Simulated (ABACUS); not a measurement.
W: band-structure run

System: W (Im-3m, 1 atom in the cell).
Method: Kohn-Sham DFT of a periodic cell, revPBE, PseudoDojo NC SR 0.4.1 PBE standard, no spin polarisation (ABACUS 3.10.1).

The structure derives from an entry of the Crystallography Open Database. It belongs to a series of runs on one base structure; here: bands on the converged density.

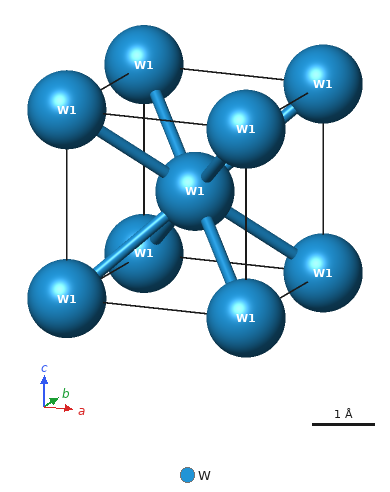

Fig. 1: The structure as given in the input (ball-and-stick view of the cell 2 times as large as that of the calculation, set on its symmetry axes, seen slightly off an axis; atoms are numbered from 1 in the order of the input). Near neighbours in the crystal (not all of them lie inside the picture): W has 8 W at 2.74 Å.

The input
```
INPUT_PARAMETERS
suffix              W
calculation         nscf
basis_type          pw
pseudo_dir          ./
symmetry            -1
dft_functional      revpbe
ecutwfc             74.0
pseudo_rcut         10
nspin               1
nbands              17
ks_solver           dav
smearing_method     fd
smearing_sigma      0.00367493
scf_thr             1e-08
scf_nmax            100
mixing_type         broyden
mixing_beta         0.7
init_chg            file
pw_diag_thr         1e-07
out_band            1
kpar                4
```

File STRU
```
ATOMIC_SPECIES
W 183.8400 W.upf

LATTICE_CONSTANT
1.8897261246

LATTICE_VECTORS
2.7407019400 0.0000000000 0.0000000000
-0.9135673131 2.5839585694 0.0000000000
-0.9135673131 -1.2919792843 2.2377737637

ATOMIC_POSITIONS
Direct

W
0.0
1
0.0000000000 0.0000000000 0.0000000000 1 1 1
```

File KPT
```
K_POINTS
8
Line
0.00000000 0.00000000 0.00000000 10 // G
0.50000000 -0.50000000 0.50000000 10 // H
0.00000000 0.00000000 0.50000000 10 // N
0.00000000 0.00000000 0.00000000 10 // G
0.25000000 0.25000000 0.25000000 10 // P
0.50000000 -0.50000000 0.50000000 1 // H
0.25000000 0.25000000 0.25000000 10 // P
0.00000000 0.00000000 0.50000000 1 // N
```

Run on 4 threads of Intel Xeon (Sapphire Rapids), 16 GiB of memory available, shared host.

Run as:
```bash
OMP_NUM_THREADS=1 mpirun -np 4 abacus > log
```

The program's output
```
ABACUS v3.10.1

               Atomic-orbital Based Ab-initio Computation at UStc

 ------------------------------------------------------------------------------------

 READING GENERAL INFORMATION
                           global_out_dir = OUT.W/
                           global_in_card = INPUT
                               pseudo_dir = ./
                              orbital_dir =
                                    DSIZE = 4
                                    GSIZE = 1

 READING UNITCELL INFORMATION
                                    ntype = 1
                  lattice constant (Bohr) = 1.88973
              lattice constant (Angstrom) = 1

 READING ATOM TYPE 1
                               atom label = W
                      L=0, number of zeta = 1
                      L=1, number of zeta = 1
                      L=2, number of zeta = 1
             number of atom for this type = 1

                        TOTAL ATOM NUMBER = 1
DIRECT COORDINATES
    atom                   x                   y                   z     mag                  vx                  vy                  vz
taud_W1            0.0000000000        0.0000000000        0.0000000000  0.0000        0.0000000000        0.0000000000        0.0000000000

                          Volume (Bohr^3) = 106.945
                             Volume (A^3) = 15.8476

 Lattice vectors: (Cartesian coordinate: in unit of a_0)
              +2.7407                  +0                  +0
            -0.913567            +2.58396                  +0
            -0.913567            -1.29198            +2.23777
 Reciprocal vectors: (Cartesian coordinate: in unit of 2 pi/a_0)
             +0.36487           +0.129001           +0.223436
                   -0           +0.387003           +0.223436
                   +0                  -0           +0.446873
 The esolver type has been set to : ksdft_pw

                PAO radial cut off (Bohr) = 10

 Read in pseudopotential file is W.upf
                     pseudopotential type = NC
          exchange-correlation functional = PBE
                 nonlocal core correction = 1
                        valence electrons = 14
                                     lmax = 3
                           number of zeta = 4
                     number of projectors = 8
                           L of projector = 0
                           L of projector = 0
                           L of projector = 1
                           L of projector = 1
                           L of projector = 2
                           L of projector = 2
                           L of projector = 3
                           L of projector = 3
 XC functional updated to : revpbe
          exchange-correlation functional = REVPBE
     initial pseudo atomic orbital number = 10

 SETUP THE ELECTRONS NUMBER
             electron number of element W = 14
       total electron number of element W = 14
            AUTOSET number of electrons:  = 14
                           occupied bands = 7
                                   NBANDS = 17
                                   NLOCAL = 9

%%%%%%%%%%%%%%%%%%%%%%%%%%%%%%%%%%%%%%%%%%%%%%%%%%%%%%%%%%%%%%%%%%%%%%%%%%%%%%%%%%%%%%%%%%%%%%%%%%%%%%%%%%
 Warning: the number of valence electrons in pseudopotential > 6 for W: [Xe] 4f14 5d4 6s2
 Pseudopotentials with additional electrons can yield (more) accurate outcomes, but may be less efficient.
 If you're confident that your chosen pseudopotential is appropriate, you can safely ignore this warning.
%%%%%%%%%%%%%%%%%%%%%%%%%%%%%%%%%%%%%%%%%%%%%%%%%%%%%%%%%%%%%%%%%%%%%%%%%%%%%%%%%%%%%%%%%%%%%%%%%%%%%%%%%%

 SETUP THE PLANE WAVE BASIS
 energy cutoff for charge/potential (unit:Ry) = 296
            fft grid for charge/potential = [ 30, 30, 30 ]
                        fft grid division = [ 1, 1, 1 ]
        big fft grid for charge/potential = [ 30, 30, 30 ]
                                     nbxx = 27000
                                     nrxx = 27000

 SETUP PLANE WAVES FOR CHARGE/POTENTIAL
                    number of plane waves = 9213
                         number of sticks = 603

 PARALLEL PW FOR CHARGE/POTENTIAL
     PROC   COLUMNS(POT)             PW
        1            603           9213
 --------------- sum -------------------
        1            603           9213
                            number of |g| = 151
                                  max |g| = 26.7592
                                  min |g| = 0

----------- Double Check Mixing Parameters Begin ------------
mixing_type: broyden
mixing_beta: 0.7
mixing_gg0: 1
mixing_gg0_min: 0.1
mixing_ndim: 8
----------- Double Check Mixing Parameters End ------------

 SETUP K-POINTS
                                    nspin = 1
                                   nkstot = 62
K-POINTS DIRECT COORDINATES
 KPOINTS    DIRECT_X    DIRECT_Y    DIRECT_Z  WEIGHT
       1  0.00000000  0.00000000  0.00000000  1.0000
       2  0.05000000 -0.05000000  0.05000000  1.0000
       3  0.10000000 -0.10000000  0.10000000  1.0000
       4  0.15000000 -0.15000000  0.15000000  1.0000
       5  0.20000000 -0.20000000  0.20000000  1.0000
       6  0.25000000 -0.25000000  0.25000000  1.0000
       7  0.30000000 -0.30000000  0.30000000  1.0000
       8  0.35000000 -0.35000000  0.35000000  1.0000
       9  0.40000000 -0.40000000  0.40000000  1.0000
      10  0.45000000 -0.45000000  0.45000000  1.0000
      11  0.50000000 -0.50000000  0.50000000  1.0000
      12  0.45000000 -0.45000000  0.50000000  1.0000
      13  0.40000000 -0.40000000  0.50000000  1.0000
      14  0.35000000 -0.35000000  0.50000000  1.0000
      15  0.30000000 -0.30000000  0.50000000  1.0000
      16  0.25000000 -0.25000000  0.50000000  1.0000
      17  0.20000000 -0.20000000  0.50000000  1.0000
      18  0.15000000 -0.15000000  0.50000000  1.0000
      19  0.10000000 -0.10000000  0.50000000  1.0000
      20  0.05000000 -0.05000000  0.50000000  1.0000
      21  0.00000000  0.00000000  0.50000000  1.0000
      22  0.00000000  0.00000000  0.45000000  1.0000
      23  0.00000000  0.00000000  0.40000000  1.0000
      24  0.00000000  0.00000000  0.35000000  1.0000
      25  0.00000000  0.00000000  0.30000000  1.0000
      26  0.00000000  0.00000000  0.25000000  1.0000
      27  0.00000000  0.00000000  0.20000000  1.0000
      28  0.00000000  0.00000000  0.15000000  1.0000
      29  0.00000000  0.00000000  0.10000000  1.0000
      30  0.00000000  0.00000000  0.05000000  1.0000
[... 32 further k points ...]

           k-point number in this process = 16
       minimum distributed K point number = 15

[... K-POINTS CARTESIAN COORDINATES: 16 rows ...]

[... K-POINTS DIRECT COORDINATES: 16 rows ...]

 SETUP PLANE WAVES FOR WAVE FUNCTIONS
     energy cutoff for wavefunc (unit:Ry) = 74
              fft grid for wave functions = [ 30, 30, 30 ]
                    number of plane waves = 1601
                         number of sticks = 181

 PARALLEL PW FOR WAVE FUNCTIONS
     PROC   COLUMNS(POT)             PW
        1            181           1601
 --------------- sum -------------------
        1            181           1601

 SETUP NONLOCAL PSEUDOPOTENTIALS IN PLANE WAVE BASIS
 W non-local projectors:
 projector 1 L=0
 projector 2 L=0
 projector 3 L=1
 projector 4 L=1
 projector 5 L=2
 projector 6 L=2
 projector 7 L=3
 projector 8 L=3
      TOTAL NUMBER OF NONLOCAL PROJECTORS = 32

 Init Non-Local PseudoPotential table :
 Init Non-Local-Pseudopotential done.

                                     npwx = 1168

 Make real space PAO into reciprocal space.
       max mesh points in Pseudopotential = 1001
     dq(describe PAO in reciprocal space) = 0.01
                                    max q = 1037

 number of pseudo atomic orbitals for W is 4
WARNING: norm of atomic wavefunction # 3 of atomic type W is 0.999981, renormalized
WARNING: norm of atomic wavefunction # 4 of atomic type W is 0.99991, renormalized

 -------------------------------------------
 NONSELF-CONSISTENT
 -------------------------------------------
                                 init_chg = file
 try to read charge from file
 Read in the charge density: OUT.W//W-CHARGE-DENSITY.restart

 PW ALGORITHM --------------- ION=   1  ELEC=   1--------------------------------
 k(1/62) Iter steps (avg)=15 threshold=1e-07
 k(2/62) Iter steps (avg)=20 threshold=1e-07
 k(3/62) Iter steps (avg)=16 threshold=1e-07
 k(4/62) Iter steps (avg)=17 threshold=1e-07
 k(5/62) Iter steps (avg)=21 threshold=1e-07
 k(6/62) Iter steps (avg)=19 threshold=1e-07
 k(7/62) Iter steps (avg)=16 threshold=1e-07
 k(8/62) Iter steps (avg)=13 threshold=1e-07
 k(9/62) Iter steps (avg)=17 threshold=1e-07
 k(10/62) Iter steps (avg)=24 threshold=1e-07
 k(11/62) Iter steps (avg)=17 threshold=1e-07
 k(12/62) Iter steps (avg)=22 threshold=1e-07
 k(13/62) Iter steps (avg)=20 threshold=1e-07
 k(14/62) Iter steps (avg)=16 threshold=1e-07
 k(15/62) Iter steps (avg)=15 threshold=1e-07
 k(16/62) Iter steps (avg)=15 threshold=1e-07
[... levels at 16 k points of this process ...]

 Density error is 0.00000000000
                          Error Threshold = 1.00000000000e-07
----------------------------------------------------------
     Energy           Rydberg                 eV
----------------------------------------------------------
 E_KohnSham     -151.7688831632      -2064.9215901162
 E_KS(sigma->0) -151.7686712239      -2064.9187065331
 E_Harris       -151.7688831632      -2064.9215901162
 E_band         -6.0957576057        -82.9370370637
 E_one_elec     -15.3210151263       -208.4531048624
 E_Hartree      16.0260502675        218.0456000724
 E_xc           -33.2021967605       -451.7390620598
 E_Ewald        -119.2712976652      -1622.7692561003
 E_entropy(-TS) -0.0004238787        -0.0057671661
 E_descf        0.0000000000         0.0000000000
 E_exx          0.0000000000         0.0000000000
 E_Fermi        1.6802487751         22.8609573991
----------------------------------------------------------

 charge density convergence is achieved
 final etot is -2064.9215901 eV
 EFERMI = 22.860957399 eV

 STATE ENERGY(eV) AND OCCUPATIONS    NSPIN == 1
 1/16 kpoint (Cartesian) = 0.0000 0.0000 0.0000 (1157 pws)
       1       -51.6582      0.0322581
       2       -15.2030      0.0322581
       3       -15.2030      0.0322581
       4       -15.2030      0.0322581
       5        12.9581      0.0322581
       6        21.3699      0.0322581
       7        21.3699      0.0322581
       8        21.3699      0.0322581
       9        24.8728    1.08178e-19
      10        24.8728    1.08178e-19
      11        37.0917        0.00000
      12        37.0917        0.00000
      13        37.0917        0.00000
      14        49.2873        0.00000
      15        49.2873        0.00000
      16        52.0211        0.00000
      17        52.0211        0.00000

 2/16 kpoint (Cartesian) = 0.018244 -0.012900 0.022344 (1153 pws)
       1       -51.6517      0.0322581
       2       -15.2495      0.0322581
       3       -15.2242      0.0322581
       4       -15.2242      0.0322581
       5        13.2003      0.0322581
       6        21.3456      0.0322581
       7        21.3456      0.0322581
       8        21.4818      0.0322581
       9        24.4995    1.89061e-16
      10        25.0016    8.23313e-21
      11        37.4959        0.00000
      12        37.4967        0.00000
      13        37.4967        0.00000
      14        46.5496        0.00000
      15        49.6199        0.00000
      16        51.8105        0.00000
      17        51.8105        0.00000

 3/16 kpoint (Cartesian) = 0.036487 -0.025800 0.044687 (1140 pws)
       1       -51.6332      0.0322581
       2       -15.3764      0.0322581
       3       -15.2860      0.0322581
       4       -15.2860      0.0322581
       5        13.8956      0.0322581
       6        21.3128      0.0322581
       7        21.3128      0.0322581
       8        21.8139      0.0322581
       9        23.5427    3.86771e-08
      10        25.3535    7.22526e-24
      11        38.5223        0.00000
      12        38.6521        0.00000
      13        38.6521        0.00000
      14        42.8850        0.00000
      15        50.6347        0.00000
      16        50.9934        0.00000
      17        50.9934        0.00000

 4/16 kpoint (Cartesian) = 0.054731 -0.038700 0.067031 (1152 pws)
       1       -51.6050      0.0322581
       2       -15.5512      0.0322581
       3       -15.3831      0.0322581
       4       -15.3831      0.0322581
       5        14.9510      0.0322581
       6        21.3631      0.0322581
       7        21.3631      0.0322581
       8        22.3040      0.0322576
       9        22.3550      0.0322568
      10        25.8051    8.63621e-28
      11        39.7436        0.00000
      12        39.8215        0.00000
      13        40.3752        0.00000
      14        40.3752        0.00000
      15        49.3484        0.00000
      16        49.3484        0.00000
      17        52.3592        0.00000

 5/16 kpoint (Cartesian) = 0.072974 -0.051600 0.089375 (1156 pws)
       1       -51.5704      0.0322581
       2       -15.7346      0.0322581
       3       -15.5065      0.0322581
       4       -15.5065      0.0322581
       5        16.2033      0.0322581
       6        21.0128      0.0322581
       7        21.5919      0.0322581
       8        21.5919      0.0322581
       9        23.0842    0.000367306
      10        26.1163    1.71077e-30
      11        37.6559        0.00000
      12        41.1391        0.00000
      13        42.1451        0.00000
      14        42.1451        0.00000
      15        47.4707        0.00000
      16        47.4707        0.00000
      17        54.7794        0.00000

 6/16 kpoint (Cartesian) = 0.091218 -0.064501 0.11172 (1136 pws)
       1       -51.5336      0.0322581
       2       -15.8926      0.0322581
       3       -15.6448      0.0322581
       4       -15.6448      0.0322581
       5        17.3814      0.0322581
       6        19.8040      0.0322581
       7        22.0697      0.0322581
       8        22.0697      0.0322581
       9        23.9677    7.86261e-12
      10        26.1143    1.77995e-30
      11        37.0484        0.00000
      12        41.9666        0.00000
      13        41.9666        0.00000
      14        42.3592        0.00000
      15        47.6557        0.00000
      16        47.6557        0.00000
      17        53.1902        0.00000

[... levels at 10 further k points ...]

 --------------------------------------------
 !FINAL_ETOT_IS -2064.921590116165 eV
 --------------------------------------------

 Output bands in file: OUT.W/BANDS_1.dat
```

Summary

- outcome: converged
- space group (tolerance 0.01 Å): Im-3m (229)
- electrons treated: 14
- Fermi energy of the self-consistent step: 22.756 eV
- wall time: 2.6 s (CPU time 8.9 s)
- peak memory: 0.36 GiB

Notes

Spin–orbit coupling is left out, which matters for W.
